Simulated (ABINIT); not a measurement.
**LiBr (Fm-3m): a self-consistent loop beyond G0W0, cycle by cycle**

Aim: iterate the self-energy on LiBr (Fm-3m) and follow the gap from cycle to cycle.

Method: PBE and many-body steps on it, plane waves, in ABINIT 10.8.3.

## (1) The starting structure

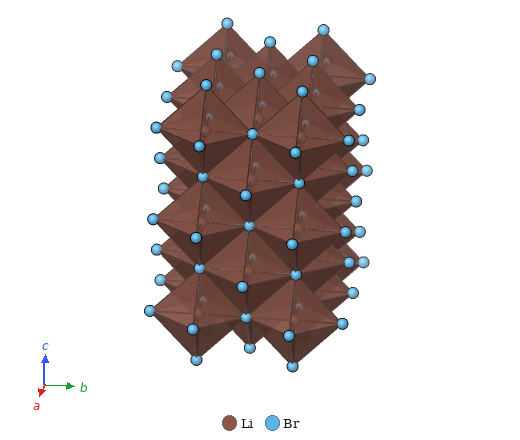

Start, viewed slightly off an axis; lithium brown, bromine blue. 2×1×2 cells are drawn. This picture shows the conventional cell, with its axes. Some periodic images of atoms are drawn too.

As a file:

```cif
data_structure
_symmetry_space_group_name_H-M 'P 1'
_symmetry_Int_Tables_number 1
_cell_length_a 3.8900
_cell_length_b 3.8900
_cell_length_c 3.8900
_cell_angle_alpha 60.000
_cell_angle_beta 60.000
_cell_angle_gamma 60.000
_cell_volume 41.62
loop_
_atom_site_label
_atom_site_type_symbol
_atom_site_fract_x
_atom_site_fract_y
_atom_site_fract_z
_atom_site_occupancy
Li1 Li 0.00000 0.00000 0.00000 1
Br2 Br 0.50000 0.50000 0.50000 1
```

The cell and positions come from the Crystallography Open Database and are kept as given unless a step says otherwise.

## (2) Empty states on the mesh, 4×4×4 mesh, 149 bands

This step: ABINIT 10.8.3; DFT, PBE, plane waves, norm-conserving pseudopotentials.

The sums over transitions need many empty states on a uniform mesh; this step solves for them.

The input, run.abi:

```
acell 3*1.0 Angstrom
rprim 
  0.000000000000 2.750650000000 2.750650000000
  2.750650000000 0.000000000000 2.750650000000
  2.750650000000 2.750650000000 0.000000000000
ntypat 2
znucl 3 35
natom 2
typat 1 2
xred 
  0.000000000000 0.000000000000 0.000000000000
  0.500000000000 0.500000000000 0.500000000000
pp_dirpath "pseudos"
pseudos "Li.upf, Br.upf"
ecut 33
ngkpt 4 4 4
nshiftk 1
shiftk 0 0 0
kptopt 1
chksymbreak 0
irdden 1
istwfk *1
nband 149
prtvol 0
optdriver 6
gwr_task "HDIAGO"
paral_kgb 0
occopt 1
indata_prefix "in"
outdata_prefix "out"
tmpdata_prefix "tmp"
```

On the command line:

```sh
$ OMP_NUM_THREADS=1 mpirun -n 8 abinit run.abi > log
```

What it wrote:

```text
.Version 10.8.3 of ABINIT. v10.8.2 released Aug 2026.

 Symmetries : space group Fm -3 m (#225); Bravais cF (face-center cubic)
[... echo of the input left out ...]
== DATASET  1 ==================================================================
-   mpi_nproc: 8, omp_nthreads: 1 (-1 if OMP is not activated)

--- !DatasetInfo
iteration_state: {dtset: 1, }
dimensions: {natom: 2, nkpt: 8, mband: 149, nsppol: 1, nspinor: 1, nspden: 1, mpw: 2637, }
cutoff_energies: {ecut:  33.0, pawecutdg:  -1.0, }
[...]
Direct band gap semiconductor
 Fundamental gap:     4.938 (eV)
   VBM:     0.621 (eV) at k: [ 0.0000E+00,  0.0000E+00,  0.0000E+00]
   CBM:     5.559 (eV) at k: [ 0.0000E+00,  0.0000E+00,  0.0000E+00]
 Direct gap:         4.938 (eV) at k: [ 0.0000E+00,  0.0000E+00,  0.0000E+00]

== END DATASET(S) ==============================================================
================================================================================

 -outvars: echo values of variables after computation  --------
           etotal      0.0000000000E+00
            nband         149
             nkpt           8
          spgroup         225
 [... the other variables as echoed above ...]

 Calculation completed.
```

Wall time 10 s (8 MPI ranks of AMD EPYC 7R43, shared host); peak memory 3.3 GiB.

This step gave:

- gap: 4.938 eV
- k of the valence top: 0, 0, 0
- k of the conduction bottom: 0, 0, 0
- least direct gap: 4.938 eV
- k points computed: 8
- lowest point of the top converged band, above the valence top: 119.2589 eV

On this mesh the gap is 4.938 eV.

The density comes from a self-consistent run that is not shown.

## (3) Screening, 4×4×4 mesh, 141 bands, screening to 190.5 eV

The RPA dielectric matrix is built and inverted for each q.

This step: RPA screening on PBE, plane waves, norm-conserving pseudopotentials.

run.abi, as its differences from that of step 2:

```diff
@@ -20,10 +20,11 @@
 chksymbreak 0
-irdden 1
 istwfk *1
-nband 149
-prtvol 0
-optdriver 6
-gwr_task "HDIAGO"
-paral_kgb 0
 occopt 1
+irdwfk 1
+optdriver 3
+nband 141
+ecuteps 7
+inclvkb 2
+awtr 1
+symchi 1
 indata_prefix "in"
```

What it wrote:

```text
.Version 10.8.3 of ABINIT. v10.8.2 released Aug 2026.

 Symmetries : space group Fm -3 m (#225); Bravais cF (face-center cubic)
[... echo of the input left out ...]
== DATASET  1 ==================================================================
-   mpi_nproc: 8, omp_nthreads: 1 (-1 if OMP is not activated)

--- !DatasetInfo
iteration_state: {dtset: 1, }
dimensions: {natom: 2, nkpt: 8, mband: 141, nsppol: 1, nspinor: 1, nspden: 1, mpw: 2637, }
cutoff_energies: {ecut:  33.0, pawecutdg:  -1.0, }
electrons: {nelect:   1.00000000E+01, charge:   0.00000000E+00, occopt:   1.00000000E+00, tsmear:   1.00000000E-02, }

 SCREENING: Calculation of the susceptibility and dielectric matrices

 Based on a program developped by R.W. Godby, V. Olevano, G. Onida, and L. Reining.
 Incorporated in ABINIT by V. Olevano, G.-M. Rignanese, and M. Torrent.
.Using double precision arithmetic ; gwpc =  8

[... cell and pseudopotentials left out ...]
--------------------------------------------------------------------------------

 ==== K-mesh for the wavefunctions ====
 Number of points in the irreducible wedge :     8
[... list of points left out ...]
 Together with 48 symmetry operations and time-reversal symmetry
 yields    64 points in the full Brillouin Zone.

 ==== Q-mesh for the screening function ====
 Number of points in the irreducible wedge :     8
[... list of points left out ...]
 Together with 48 symmetry operations and time-reversal symmetry
 yields    64 points in the full Brillouin Zone.

 setmesh: FFT mesh size selected  =    27x   27x   27
          total number of points  =        19683

 vcoul_init : cutoff-mode = AUXILIARY_FUNCTION
 q-points for optical limit:   1
     1)      0.000010    0.000020    0.000030

- screening: taking advantage of time-reversal symmetry
- Maximum band index for partially occupied states nbvw = 5
- Remaining bands to be divided among processors   nbcw = 136
- Number of bands treated by each node ~17

 Number of electrons calculated from density =   10.0000; Expected =   10.0000
 average of density, n =  0.035601
 r_s =    1.8857
 omega_plasma =   18.2008 [eV]

 calculating chi0 at frequencies [eV] :
  1    0.000000E+00    0.000000E+00
  2    0.000000E+00    1.820075E+01

--------------------------------------------------------------------------------
  q-point number  1        q = ( 0.000000, 0.000000, 0.000000) [r.l.u.]
--------------------------------------------------------------------------------
[... chi0 elements left out ...]
 For q-point:  0.000010 0.000020 0.000030
  dielectric constant =   3.3401
  dielectric constant without local fields =   3.9516

  Average fulfillment of the sum rule on Im[epsilon] for q-point    1 :     90.95  [%]
[... wings left out ...]
  q-point number  2        q = ( 0.250000, 0.000000, 0.000000) [r.l.u.]
--------------------------------------------------------------------------------
[... chi0 elements left out ...]
  Average fulfillment of the sum rule on Im[epsilon] for q-point    2 :     96.61  [%]

 [... 6 further q-points ...]
```

It took 7.9 s on 8 MPI ranks; peak memory 1.2 GiB; 61 s of CPU time.

This step gave:

| Property | Result |
| --- | --- |
| ε∞ with local fields, on this mesh, along the program's q direction | 3.340 |
| the same without local fields | 3.952 |
| plasma frequency | 18.20 eV |
| plane waves in the screening matrix | 259 |

Local fields lower ε∞ by 15 %. On a Γ-centred mesh this coarse the value itself is usually too large, while a short band sum pulls it down.

## (4) G0W0

The self-energy is evaluated for the states that the input lists, and the levels follow from it, in one-shot runs by the linearised quasiparticle equation.

This step: G0W0 on PBE, plane waves, norm-conserving pseudopotentials.

run.abi, as its differences from that of step 3:

```diff
@@ -23,8 +23,15 @@
 irdwfk 1
-optdriver 3
+optdriver 4
 nband 141
+gwcalctyp 0
+ecutsigx 33
+symsigma 1
+nkptgw 1
+kptgw 
+  0.0000000000 0.0000000000 0.0000000000
+bdgw 
+  3 9
 ecuteps 7
-inclvkb 2
-awtr 1
-symchi 1
+irdscr 1
+ppmodel 1
 indata_prefix "in"
```

What it wrote:

```text
.Version 10.8.3 of ABINIT. v10.8.2 released Aug 2026.

 Symmetries : space group Fm -3 m (#225); Bravais cF (face-center cubic)
[... echo of the input left out ...]
== DATASET  1 ==================================================================
-   mpi_nproc: 8, omp_nthreads: 1 (-1 if OMP is not activated)

--- !DatasetInfo
iteration_state: {dtset: 1, }
dimensions: {natom: 2, nkpt: 8, mband: 141, nsppol: 1, nspinor: 1, nspden: 1, mpw: 2637, }
cutoff_energies: {ecut:  33.0, pawecutdg:  -1.0, }
electrons: {nelect:   1.00000000E+01, charge:   0.00000000E+00, occopt:   1.00000000E+00, tsmear:   1.00000000E-02, }

 SIGMA: Calculation of the GW corrections

 Based on a program developped by R.W. Godby, V. Olevano, G. Onida, and L. Reining.
 Incorporated in ABINIT by V. Olevano, G.-M. Rignanese, and M. Torrent.
.Using double precision arithmetic ; gwpc =  8

[... cell and pseudopotentials left out ...]
--------------------------------------------------------------------------------

 ==== K-mesh for the wavefunctions ====
 Number of points in the irreducible wedge :     8
[... list of points left out ...]
 Together with 48 symmetry operations and time-reversal symmetry
 yields    64 points in the full Brillouin Zone.

 ==== Q-mesh for screening function ====
 Number of points in the irreducible wedge :     8
[... list of points left out ...]
 Together with 48 symmetry operations and time-reversal symmetry
 yields    64 points in the full Brillouin Zone.

 vcoul_init : cutoff-mode = AUXILIARY_FUNCTION
 q-points for optical limit:   1
     1)      0.000010    0.000020    0.000030
 setmesh: FFT mesh size selected  =    40x   40x   40
          total number of points  =        64000

 Number of electrons calculated from density =   10.0000; Expected =   10.0000
 average of density, n =  0.035601
 r_s =    1.8857
 omega_plasma =   18.2008 [eV]

 === KS Band Gaps ===
  >>>> For spin  1
   Minimum direct gap =   4.9381 [eV], located at k-point      :   0.0000  0.0000  0.0000
   Fundamental gap    =   4.9381 [eV], Top of valence bands at :   0.0000  0.0000  0.0000
                                       Bottom of conduction at :   0.0000  0.0000  0.0000
 SIGMA fundamental parameters:
 PLASMON POLE MODEL  1
 number of plane-waves for SigmaX                 2637
 number of plane-waves for SigmaC and W            259
 number of plane-waves for wavefunctions          2637
 number of bands                                   141
 number of independent spin polarizations            1
 number of spinorial components                      1
 number of k-points in IBZ                           8
 number of q-points in IBZ                           8
 number of symmetry operations                      48
 number of k-points in BZ                           64
 number of q-points in BZ                           64
 number of frequencies for dSigma/dE                 9
 frequency step for dSigma/dE [eV]                0.25
 number of omega for Sigma on real axis              0
 max omega for Sigma on real axis  [eV]           0.00
 zcut for avoiding poles [eV]                     0.10

 EPSILON^-1 parameters (SCR file):
 dimension of the eps^-1 matrix on file            259
 dimension of the eps^-1 matrix used               259
 number of plane-waves for wavefunctions          2637
 number of bands                                   141
 number of q-points in IBZ                           8
 number of frequencies                               2
 number of real frequencies                          1
 number of imag frequencies                          1

 matrix elements of self-energy operator (all in [eV])

 Perturbative Calculation

--- !SelfEnergy_ee
iteration_state: {dtset: 1, }
kpoint     : [   0.000,    0.000,    0.000, ]
spin       : 1
KS_gap     :    4.938
QP_gap     :    7.073
Delta_QP_KS:    2.135
data: !SigmaeeData |
     Band     E0 <VxcDFT>   SigX SigC(E0)      Z dSigC/dE  Sig(E)    E-E0       E
        3   0.621 -13.199 -16.749   1.706   0.805  -0.242 -14.684  -1.485  -0.864
        4   0.621 -13.199 -16.749   1.706   0.805  -0.242 -14.684  -1.485  -0.864
        5   0.621 -13.199 -16.749   1.706   0.805  -0.242 -14.684  -1.485  -0.864
        6   5.559  -8.498  -4.276  -3.448   0.839  -0.191  -7.848   0.650   6.209
        7  11.140  -8.410  -3.721  -3.725   0.832  -0.202  -7.608   0.803  11.943
        8  11.140  -8.410  -3.721  -3.725   0.832  -0.202  -7.608   0.803  11.943
        9  11.140  -8.410  -3.721  -3.725   0.832  -0.202  -7.608   0.803  11.943

== END DATASET(S) ==============================================================
================================================================================

 -outvars: echo values of variables after computation  --------
           etotal      0.0000000000E+00
            nband         141
             nkpt           8
          spgroup         225
 [... the other variables as echoed above ...]

 Calculation completed.
```

The job ended after 5.8 s (8 MPI ranks; peak memory 1.1 GiB).

This step gave:

| Property | Result |
| --- | --- |
| G0W0 gap on the points computed | 7.073 eV |
| starting gap on the mesh | 4.938 eV |
| k of the valence top | 0, 0, 0 |
| k of the conduction bottom | 0, 0, 0 |
| Z at the valence top | 0.805 |
| Z at the conduction bottom | 0.839 |
| least direct G0W0 gap on the computed points | 7.073 eV |

The gap on the mesh goes from 4.94 eV to 7.07 eV, a correction of +2.13 eV.

## (5) QSGW, cycle 1

This step: QSGW on PBE, plane waves, norm-conserving pseudopotentials.

run.abi, as its differences from that of step 4:

```diff
@@ -25,10 +25,24 @@
 nband 141
-gwcalctyp 0
+gwcalctyp 28
 ecutsigx 33
-symsigma 1
-nkptgw 1
+symsigma 0
+nkptgw 8
 kptgw 
   0.0000000000 0.0000000000 0.0000000000
+  0.2500000000 0.0000000000 0.0000000000
+  0.5000000000 0.0000000000 0.0000000000
+  0.2500000000 0.2500000000 0.0000000000
+  0.5000000000 0.2500000000 0.0000000000
+  -0.2500000000 0.2500000000 0.0000000000
+  0.5000000000 0.5000000000 0.0000000000
+  -0.2500000000 0.5000000000 0.2500000000
 bdgw 
-  3 9
+  1 15
+  1 15
+  1 15
+  1 15
+  1 15
+  1 15
+  1 15
+  1 15
 ecuteps 7
@@ -36,2 +50,3 @@
 ppmodel 1
+rhoqpmix 0.3
 indata_prefix "in"
```

What it wrote:

```text
.Version 10.8.3 of ABINIT. v10.8.2 released Aug 2026.

 Symmetries : space group Fm -3 m (#225); Bravais cF (face-center cubic)
[... echo of the input left out ...]
== DATASET  1 ==================================================================
-   mpi_nproc: 8, omp_nthreads: 1 (-1 if OMP is not activated)

--- !DatasetInfo
iteration_state: {dtset: 1, }
dimensions: {natom: 2, nkpt: 8, mband: 141, nsppol: 1, nspinor: 1, nspden: 1, mpw: 2637, }
cutoff_energies: {ecut:  33.0, pawecutdg:  -1.0, }
electrons: {nelect:   1.00000000E+01, charge:   0.00000000E+00, occopt:   1.00000000E+00, tsmear:   1.00000000E-02, }

 SIGMA: Calculation of the GW corrections

 Based on a program developped by R.W. Godby, V. Olevano, G. Onida, and L. Reining.
 Incorporated in ABINIT by V. Olevano, G.-M. Rignanese, and M. Torrent.
.Using double precision arithmetic ; gwpc =  8

[... cell and pseudopotentials left out ...]
--------------------------------------------------------------------------------

 ==== K-mesh for the wavefunctions ====
 Number of points in the irreducible wedge :     8
[... list of points left out ...]
 Together with 48 symmetry operations and time-reversal symmetry
 yields    64 points in the full Brillouin Zone.

 ==== Q-mesh for screening function ====
 Number of points in the irreducible wedge :     8
[... list of points left out ...]
 Together with 48 symmetry operations and time-reversal symmetry
 yields    64 points in the full Brillouin Zone.

 vcoul_init : cutoff-mode = AUXILIARY_FUNCTION
 q-points for optical limit:   1
     1)      0.000010    0.000020    0.000030
 setmesh: FFT mesh size selected  =    40x   40x   40
          total number of points  =        64000

 Number of electrons calculated from density =   10.0000; Expected =   10.0000
[...]
QP_gap     :   10.301
Delta_QP_KS:    2.921
data: !SigmaeeData |
     Band     E_DFT   <VxcDFT>   E(N-1)  <Hhartree>   SigX  SigC[E(N-1)]    Z     dSigC/dE  Sig[E(N)]  DeltaE  E(N)_pert E(N)_diago
[...]
--- !SelfEnergy_ee
iteration_state: {dtset: 1, }
kpoint     : [  -0.250,    0.500,    0.250, ]
spin       : 1
KS_gap     :    9.153
QP_gap     :   12.205
Delta_QP_KS:    3.052
data: !SigmaeeData |
     Band     E_DFT   <VxcDFT>   E(N-1)  <Hhartree>   SigX  SigC[E(N-1)]    Z     dSigC/dE  Sig[E(N)]  DeltaE  E(N)_pert E(N)_diago
[...]
14    21.697    -8.167    21.697    29.864    -2.126    -5.397     1.000     0.000    -7.523     0.644    22.341    22.355
       15    21.697    -8.167    21.697    29.864    -2.126    -5.396     1.000     0.000    -7.523     0.644    22.341    22.356

 New Fermi energy :        9.397073E-02 Ha ,    2.557074E+00 eV
 New Exchange energy :    -4.050858E+00 Ha ,   -1.102295E+02 eV

 === QP Band Gaps ===
  >>>> For spin  1
   Minimum direct gap =   7.5590 [eV], located at k-point      :   0.0000  0.0000  0.0000
   Fundamental gap    =   7.5590 [eV], Top of valence bands at :   0.0000  0.0000  0.0000
                                       Bottom of conduction at :   0.0000  0.0000  0.0000

 writing QP data on file : out_QPS

 Convergence of QP corrections
 >>>>> For spin  1 <<<<<
.  kptgw no:  1; Maximum DeltaE = (  -9.114  -0.005) for band index:  1
.  kptgw no:  2; Maximum DeltaE = (  -9.120   0.022) for band index:  1
.  kptgw no:  3; Maximum DeltaE = (  -9.127   0.017) for band index:  1
[...]
.  kptgw no:  7; Maximum DeltaE = (  -9.116   0.018) for band index:  1
.  kptgw no:  8; Maximum DeltaE = (  -9.132   0.016) for band index:  1

== END DATASET(S) ==============================================================
================================================================================

 -outvars: echo values of variables after computation  --------
           etotal      0.0000000000E+00
            nband         141
             nkpt           8
          spgroup         225
 [... the other variables as echoed above ...]

 Calculation completed.
```

Elapsed: 2.4 min, on 8 MPI ranks; peak memory 2.3 GiB.

This step gave:

| Property | Result |
| --- | --- |
| quasiparticle gap on the mesh | 7.559 eV |
| gap of the density functional on the mesh | 4.938 eV |
| k of the valence top | 0, 0, 0 |
| k of the conduction bottom | 0, 0, 0 |
| Z at the valence top | 1 |
| Z at the conduction bottom | 1 |
| least direct quasiparticle gap on the computed points | 7.559 eV |

Against G0W0 in ABINIT (4×4×4 mesh, 141 bands, screening to 190.5 eV, Godby-Needs plasmon pole), the gap moves by +0.486 eV.

(Continued in part 2 of 3.)

[Paths, hosts, dates, memory and timing lines, banners, echoed tables and standing remarks are left out of the program output.]

[Logs are printed without paths, hosts, clocks, repeated set-up lines and the standing remarks that a program may print on its own settings, such as how far it seeks lower states.]

[Runs of the session that timed out or met a known fault of the program may be left out.]

[Hosts, paths, dates, database ids (printed as entryN), source tags and the programs' standing remarks are cut or masked in the printed files.]

[G0W0 gaps are taken among the corrected bands and points alone; a level outside them can change the order at an edge.]

[Where the unnamed code stands beside ABINIT at settings called matched, ABINIT's density can come from a denser mesh and the files from another edition; pairs whose starting gaps differed by over 0.03 eV were left out, so agreement reads better than it is.]
